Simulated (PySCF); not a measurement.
**SnCl$_{4}$: energy and gradient calculation**

The run: energy and gradient calculation of SnCl$_{4}$. Method and program: PBE/def2-SVP, RKS, core potentials def2-svp (PySCF 2.14.0).

The geometry comes from this level: PBE0-D4/def2-TZVP. Figures and captions count atoms from 1; the log counts them from 0 in places.

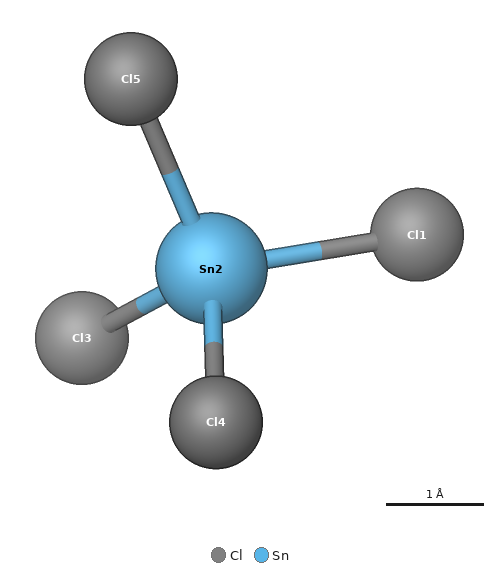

The structure as given in the input (ball-and-stick view, seen at a tilt; atoms are numbered from 1 in the order of the input). Sticks mark near contacts. Bond lengths as drawn: Cl–Sn 2.29 Å.

**The input (job.py)**
```python
from pyscf import gto, dft

mol = gto.Mole()
mol.atom = '''
Cl    -2.072311    -0.305569     3.781229
Sn    -0.000019     0.000000    -0.000057
Cl     3.588288    -2.407058     0.124816
Cl    -2.573788    -1.413836    -3.172000
Cl     1.057831     4.126444    -0.734007
'''
mol.verbose = 4
mol.unit = 'bohr'
mol.basis = 'def2-svp'
mol.ecp = {'Sn': 'def2-svp'}
mol.max_memory = 1860
mol.build()

calc0 = dft.RKS(mol)
calc0.xc = 'pbe'
calc0.conv_tol = 1e-10
calc0.grids.level = 5
calc0.kernel()
if not calc0.converged:
    calc0 = calc0.newton().run(calc0.mo_coeff, calc0.mo_occ)

etot = calc0.e_tot
print('E = %.10f Eh' % etot)
grad = calc0.nuc_grad_method().kernel()
calc0.analyze()
```

Run on 1 thread of Intel Xeon @ 2.50GHz (Skylake/Cascade Lake), 189 GiB of memory available, shared host.

Command:
```bash
OMP_NUM_THREADS=1 python job.py
```

**What the program printed**
```
PySCF version 2.14.0

[INPUT] num. atoms = 5
[INPUT] num. electrons = 90
[INPUT] charge = 0
[INPUT] spin (= nelec alpha-beta = 2S) = 0
[INPUT] symmetry False subgroup None
[INPUT] Mole.unit = bohr
[INPUT] Symbol           X                Y                Z      unit          X                Y                Z       unit  Magmom
[INPUT]  1 Cl    -1.096619755139  -0.161700151164   2.000940216070 AA   -2.072311000000  -0.305569000000   3.781229000000 Bohr   0.0
[INPUT]  2 Sn    -0.000010054367   0.000000000000  -0.000030163101 AA   -0.000019000000   0.000000000000  -0.000057000000 Bohr   0.0
[INPUT]  3 Cl     1.898840235818  -1.273760238963   0.066049782758 AA    3.588288000000  -2.407058000000   0.124816000000 Bohr   0.0
[INPUT]  4 Cl    -1.361989955339  -0.748169791178  -1.678550113038 AA   -2.573788000000  -1.413836000000  -3.172000000000 Bohr   0.0
[INPUT]  5 Cl     0.559780058205   2.183620126938  -0.388419777056 AA    1.057831000000   4.126444000000  -0.734007000000 Bohr   0.0

nuclear repulsion = 591.733367111606
number of shells = 42
number of NR pGTOs = 205
number of NR cGTOs = 98
basis = def2-svp
ecp = {'Sn': 'def2-svp'}

******** <class 'pyscf.dft.rks.RKS'> ********
method = RKS
initial guess = minao
damping factor = 0
level_shift factor = 0
DIIS = <class 'pyscf.scf.diis.CDIIS'>
diis_start_cycle = 1
diis_space = 8
diis_damp = 0
SCF conv_tol = 1e-10
SCF conv_tol_grad = None
SCF max_cycles = 50
direct_scf = True
direct_scf_tol = 1e-13
XC library pyscf.dft.libxc version 7.0.0
    S. Lehtola, C. Steigemann, M. J.T. Oliveira, and M. A.L. Marques.,  SoftwareX 7, 1–5 (2018)
XC functionals = pbe
    J. P. Perdew, K. Burke, and M. Ernzerhof.,  Phys. Rev. Lett. 77, 3865 (1996)
    J. P. Perdew, K. Burke, and M. Ernzerhof.,  Phys. Rev. Lett. 78, 1396 (1997)
    J. P. Perdew, K. Burke, and M. Ernzerhof.,  Phys. Rev. Lett. 77, 3865 (1996)
    J. P. Perdew, K. Burke, and M. Ernzerhof.,  Phys. Rev. Lett. 78, 1396 (1997)
radial grids:
    Treutler-Ahlrichs [JCP 102, 346 (1995); DOI:10.1063/1.469408] (M4) radial grids

becke partition: Becke, JCP 88, 2547 (1988); DOI:10.1063/1.454033
pruning grids: <function nwchem_prune>
grids dens level: 5
symmetrized grids: False
atomic radii adjust function: <function treutler_atomic_radii_adjust>
small_rho_cutoff = 0
Set gradient conv threshold to 1e-05
Initial guess from minao.
tot grids = 219200
init E= -2031.62809970405
  HOMO = -0.670314221066631  LUMO = -0.611174655630926  gap/eV = 1.60927
cycle= 1 E= -2051.20797639207  delta_E= -19.6  |g|= 3.38  |ddm|= 8.06
  HOMO = 0.212125923824264  LUMO = 0.235691407718862  gap/eV = 0.64125
cycle= 2 E= -2039.38497984611  delta_E= 11.8  |g|= 9.55  |ddm|= 9.85
  HOMO = -0.279250687273705  LUMO = 0.0119244130489022  gap/eV = 7.92328
cycle= 3 E= -2053.01465967256  delta_E= -13.6  |g|= 1.67  |ddm|= 6.39
  HOMO = -0.278516616776493  LUMO = -0.136397694718553  gap/eV = 3.86725
cycle= 4 E= -2053.80427527559  delta_E= -0.79  |g|= 0.661  |ddm|= 2.91
  HOMO = -0.301472913053827  LUMO = -0.147126510256179  gap/eV = 4.19998
cycle= 5 E= -2053.92939323157  delta_E= -0.125  |g|= 0.053  |ddm|= 0.874
  HOMO = -0.295597739732033  LUMO = -0.142383779266609  gap/eV = 4.16916
cycle= 6 E= -2053.92998898291  delta_E= -0.000596  |g|= 0.0147  |ddm|= 0.0805
  HOMO = -0.297235547976933  LUMO = -0.14373212717404  gap/eV = 4.17704
cycle= 7 E= -2053.9300405971  delta_E= -5.16e-05  |g|= 0.0015  |ddm|= 0.0178
  HOMO = -0.297141055012278  LUMO = -0.143574047472676  gap/eV = 4.17877
cycle= 8 E= -2053.93004123715  delta_E= -6.4e-07  |g|= 7.01e-05  |ddm|= 0.00173
  HOMO = -0.297148147104872  LUMO = -0.143580818748504  gap/eV = 4.17878
cycle= 9 E= -2053.93004123737  delta_E= -2.24e-10  |g|= 6.07e-05  |ddm|= 0.00018
  HOMO = -0.297146260823344  LUMO = -0.143580913226423  gap/eV = 4.17873
cycle= 10 E= -2053.93004123862  delta_E= -1.25e-09  |g|= 4.9e-06  |ddm|= 9.74e-05
  HOMO = -0.297146302476131  LUMO = -0.143580524533931  gap/eV = 4.17874
cycle= 11 E= -2053.93004123864  delta_E= -1.82e-11  |g|= 2.86e-07  |ddm|= 8.43e-06
  HOMO = -0.297146309574118  LUMO = -0.143580576309795  gap/eV = 4.17874
```

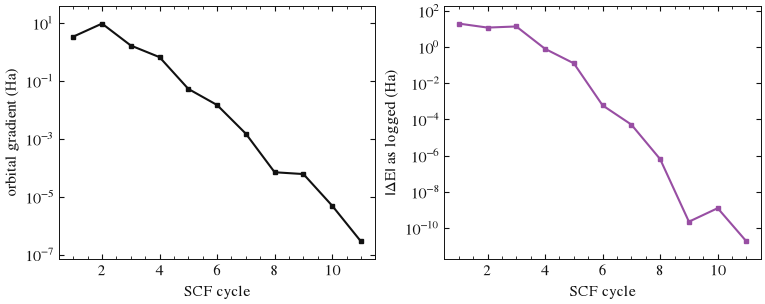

Convergence of the self-consistent field: orbital gradient and size of the energy change against the SCF cycle. The residual comes down, with one marked jump up, by a factor of about 3, at step 2.

```
Extra cycle  E= -2053.93004123864  delta_E= 2.73e-12  |g|= 5.33e-07  |ddm|= 1.29e-06
converged SCF energy = -2053.93004123864
E = -2053.9300412386 Eh

******** <class 'pyscf.grad.rks.Gradients'> for <class 'pyscf.dft.rks.RKS'> ********
unit = Eh/Bohr
grid_response = False
--------------- RKS gradients ---------------
         x                y                z
0 Cl     0.0086610312     0.0012765922    -0.0157862541
1 Sn    -0.0000073804    -0.0000027664    -0.0000249774
2 Cl    -0.0149921793     0.0100629871    -0.0005276999
3 Cl     0.0107673245     0.0059062486     0.0132655515
4 Cl    -0.0044231429    -0.0172421186     0.0030631089
----------------------------------------------
**** SCF Summaries ****
Total Energy =                       -2053.930041238636477
Nuclear Repulsion Energy =             591.733367111606412
One-electron Energy =                -4097.118694472527750
Two-electron Energy =                 1451.455286122284633
Two-electron Coulomb Energy =         1581.859280511177985
DFT Exchange-Correlation Energy =     -130.403994388893295
HOMO-LUMO gap [eV] =                     4.178736447299863
**** MO energy ****
MO #1   energy= -100.662350225739  occ= 2
MO #2   energy= -100.662276543377  occ= 2
MO #3   energy= -100.662271536902  occ= 2
MO #4   energy= -100.662268994945  occ= 2
MO #5   energy= -9.19785240075552  occ= 2
MO #6   energy= -9.19779552160775  occ= 2
MO #7   energy= -9.19778975980355  occ= 2
MO #8   energy= -9.19778677632645  occ= 2
MO #9   energy= -7.02736744714003  occ= 2
MO #10  energy= -7.02735240760296  occ= 2
MO #11  energy= -7.02734799711286  occ= 2
MO #12  energy= -7.0273450260943   occ= 2
MO #13  energy= -7.01834812037895  occ= 2
MO #14  energy= -7.01834742291052  occ= 2
MO #15  energy= -7.01834282567823  occ= 2
MO #16  energy= -7.0183263037406   occ= 2
MO #17  energy= -7.0183256862926   occ= 2
MO #18  energy= -7.01832180072393  occ= 2
MO #19  energy= -7.01831863035324  occ= 2
MO #20  energy= -7.01831684034886  occ= 2
MO #21  energy= -4.98796028330595  occ= 2
MO #22  energy= -3.36906057171309  occ= 2
MO #23  energy= -3.36906029568837  occ= 2
MO #24  energy= -3.36906010939143  occ= 2
MO #25  energy= -1.03791294542906  occ= 2
MO #26  energy= -1.03791111072427  occ= 2
MO #27  energy= -1.03791003830905  occ= 2
MO #28  energy= -1.03107626917192  occ= 2
MO #29  energy= -1.03107625882603  occ= 2
MO #30  energy= -0.786874989798962 occ= 2
MO #31  energy= -0.753297106718092 occ= 2
MO #32  energy= -0.753289581924241 occ= 2
MO #33  energy= -0.753285633512285 occ= 2
MO #34  energy= -0.495932166139966 occ= 2
MO #35  energy= -0.379793578900938 occ= 2
MO #36  energy= -0.37978853587233  occ= 2
MO #37  energy= -0.379786005941641 occ= 2
MO #38  energy= -0.312989544440138 occ= 2
MO #39  energy= -0.312989455269369 occ= 2
MO #40  energy= -0.310819612864321 occ= 2
MO #41  energy= -0.310818964142508 occ= 2
MO #42  energy= -0.310817206638683 occ= 2
MO #43  energy= -0.297151255789815 occ= 2
MO #44  energy= -0.297149325974672 occ= 2
MO #45  energy= -0.297146309574118 occ= 2
MO #46  energy= -0.143580576309795 occ= 0
MO #47  energy= -0.0229086876865585 occ= 0
MO #48  energy= -0.0229058918130494 occ= 0
MO #49  energy= -0.0228986177148339 occ= 0
MO #50  energy= 0.0907192439809705 occ= 0
MO #51  energy= 0.160512667457559  occ= 0
MO #52  energy= 0.160513197202434  occ= 0
MO #53  energy= 0.160513518287192  occ= 0
MO #54  energy= 0.232867755171346  occ= 0
MO #55  energy= 0.232867961174528  occ= 0
MO #56  energy= 0.359115578687882  occ= 0
MO #57  energy= 0.359118211640683  occ= 0
MO #58  energy= 0.359122065768484  occ= 0
MO #59  energy= 0.531857417701513  occ= 0
MO #60  energy= 0.531858403663723  occ= 0
MO #61  energy= 0.531858951918824  occ= 0
MO #62  energy= 0.60364745612069   occ= 0
MO #63  energy= 0.66439493683659   occ= 0
MO #64  energy= 0.664397401343153  occ= 0
MO #65  energy= 0.664401587910205  occ= 0
MO #66  energy= 0.690669157531768  occ= 0
MO #67  energy= 0.690671097787493  occ= 0
MO #68  energy= 0.690674707463749  occ= 0
MO #69  energy= 0.691936569083239  occ= 0
MO #70  energy= 0.691936641055535  occ= 0
MO #71  energy= 0.693669275792507  occ= 0
MO #72  energy= 0.693671056655703  occ= 0
MO #73  energy= 0.693674445619458  occ= 0
MO #74  energy= 0.71118260060172   occ= 0
MO #75  energy= 0.711182877970415  occ= 0
MO #76  energy= 0.711183234820713  occ= 0
MO #77  energy= 0.718467370734541  occ= 0
MO #78  energy= 0.740856502880149  occ= 0
MO #79  energy= 0.740856555334573  occ= 0
MO #80  energy= 0.835900980442163  occ= 0
MO #81  energy= 0.835902692926632  occ= 0
MO #82  energy= 0.835903752837567  occ= 0
MO #83  energy= 0.836444935961166  occ= 0
MO #84  energy= 0.836447997963652  occ= 0
MO #85  energy= 0.83645237798077   occ= 0
MO #86  energy= 0.977273203826969  occ= 0
MO #87  energy= 0.977274553923734  occ= 0
MO #88  energy= 0.979869079145856  occ= 0
MO #89  energy= 0.979872749128088  occ= 0
MO #90  energy= 0.979875658995539  occ= 0
MO #91  energy= 1.19241929503735   occ= 0
MO #92  energy= 1.21002360198936   occ= 0
MO #93  energy= 1.21002528125669   occ= 0
MO #94  energy= 1.21003070538103   occ= 0
MO #95  energy= 14.9143022100902   occ= 0
MO #96  energy= 14.9143425464036   occ= 0
MO #97  energy= 14.9144252635487   occ= 0
MO #98  energy= 51.6034247086233   occ= 0
 ** Mulliken pop on meta-lowdin orthogonal AOs  **
 ** Mulliken pop  **
pop of  0 Cl 1s           1.99999
pop of  0 Cl 2s           1.99976
pop of  0 Cl 3s           1.97688
pop of  0 Cl 4s           0.01139
pop of  0 Cl 2px          1.99990
pop of  0 Cl 2py          1.99992
pop of  0 Cl 2pz          1.99986
pop of  0 Cl 3px          1.88688
pop of  0 Cl 3py          1.96166
pop of  0 Cl 3pz          1.71266
pop of  0 Cl 4px          0.00748
pop of  0 Cl 4py          0.00535
pop of  0 Cl 4pz          0.01067
pop of  0 Cl 3dxy         0.00186
pop of  0 Cl 3dyz         0.00467
pop of  0 Cl 3dz^2        0.01102
pop of  0 Cl 3dxz         0.01170
pop of  0 Cl 3dx2-y2      0.00218
pop of  1 Sn 4s           1.79137
pop of  1 Sn 5s           1.12386
pop of  1 Sn 6s           0.11199
pop of  1 Sn 7s           0.13460
pop of  1 Sn 4px          0.03393
pop of  1 Sn 4py          0.39501
pop of  1 Sn 4pz          0.39501
pop of  1 Sn 5px          1.83795
pop of  1 Sn 5py          1.60722
pop of  1 Sn 5pz          1.60722
pop of  1 Sn 6px          0.15756
pop of  1 Sn 6py          0.12861
pop of  1 Sn 6pz          0.13073
pop of  1 Sn 7px          0.15032
pop of  1 Sn 7py          0.03476
pop of  1 Sn 7pz          0.03480
pop of  1 Sn 4dxy         1.79594
pop of  1 Sn 4dyz         1.81221
pop of  1 Sn 4dz^2        1.81533
pop of  1 Sn 4dxz         1.80678
pop of  1 Sn 4dx2-y2      1.99963
pop of  1 Sn 5dxy         0.19407
pop of  1 Sn 5dyz         0.15716
pop of  1 Sn 5dz^2        0.15176
pop of  1 Sn 5dxz         0.16806
pop of  1 Sn 5dx2-y2      0.01579
pop of  2 Cl 1s           2.00000
pop of  2 Cl 2s           1.99977
pop of  2 Cl 3s           1.97749
pop of  2 Cl 4s           0.00993
pop of  2 Cl 2px          1.99988
pop of  2 Cl 2py          1.99990
pop of  2 Cl 2pz          1.99992
pop of  2 Cl 3px          1.74376
pop of  2 Cl 3py          1.86402
pop of  2 Cl 3pz          1.96178
pop of  2 Cl 4px          0.00420
pop of  2 Cl 4py          0.00661
pop of  2 Cl 4pz          0.00621
pop of  2 Cl 3dxy         0.00902
pop of  2 Cl 3dyz         0.00235
pop of  2 Cl 3dz^2        0.00328
pop of  2 Cl 3dxz         0.00507
pop of  2 Cl 3dx2-y2      0.00585
pop of  3 Cl 1s           1.99999
pop of  3 Cl 2s           1.99977
pop of  3 Cl 3s           1.97697
pop of  3 Cl 4s           0.01122
pop of  3 Cl 2px          1.99989
pop of  3 Cl 2py          1.99991
pop of  3 Cl 2pz          1.99988
pop of  3 Cl 3px          1.84740
pop of  3 Cl 3py          1.92869
pop of  3 Cl 3pz          1.78844
pop of  3 Cl 4px          0.00760
pop of  3 Cl 4py          0.00603
pop of  3 Cl 4pz          0.00758
pop of  3 Cl 3dxy         0.00434
pop of  3 Cl 3dyz         0.00585
pop of  3 Cl 3dz^2        0.00562
pop of  3 Cl 3dxz         0.01017
pop of  3 Cl 3dx2-y2      0.00367
pop of  4 Cl 1s           1.99999
pop of  4 Cl 2s           1.99977
pop of  4 Cl 3s           1.97694
pop of  4 Cl 4s           0.01150
pop of  4 Cl 2px          1.99991
pop of  4 Cl 2py          1.99987
pop of  4 Cl 2pz          1.99992
pop of  4 Cl 3px          1.94689
pop of  4 Cl 3py          1.67435
pop of  4 Cl 3pz          1.95299
pop of  4 Cl 4px          0.00325
pop of  4 Cl 4py          0.00547
pop of  4 Cl 4pz          0.00619
pop of  4 Cl 3dxy         0.00652
pop of  4 Cl 3dyz         0.00691
pop of  4 Cl 3dz^2        0.00376
pop of  4 Cl 3dxz         0.00079
pop of  4 Cl 3dx2-y2      0.00742
 ** Mulliken atomic charges  **
charge of    0Cl =     -0.60383
charge of    1Sn =      2.40833
charge of    2Cl =     -0.59904
charge of    3Cl =     -0.60303
charge of    4Cl =     -0.60244
Dipole moment(X, Y, Z, Debye): -0.00014, -0.00000, -0.00039
```

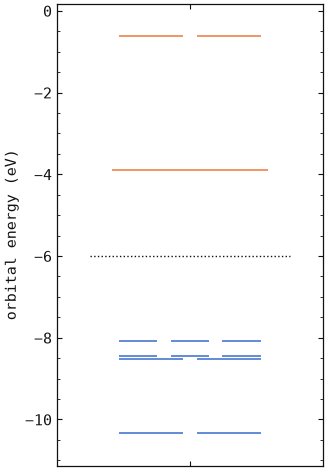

Orbital energies near the frontier; the dotted line parts filled from empty levels, and levels within 0.02 eV of each other stand side by side. Highest filled −8.09 eV, lowest empty −3.91 eV, 4.18 eV apart.

**Summary**

```tsv
quantity	value
outcome	converged
total energy	−2053.930041 hartree
basis functions	98
largest force	0.930 eV/Å
HOMO	−8.09 eV
LUMO	−3.91 eV
dipole moment	0.00 D
wall time	58 s
peak memory	0.97 GiB
```
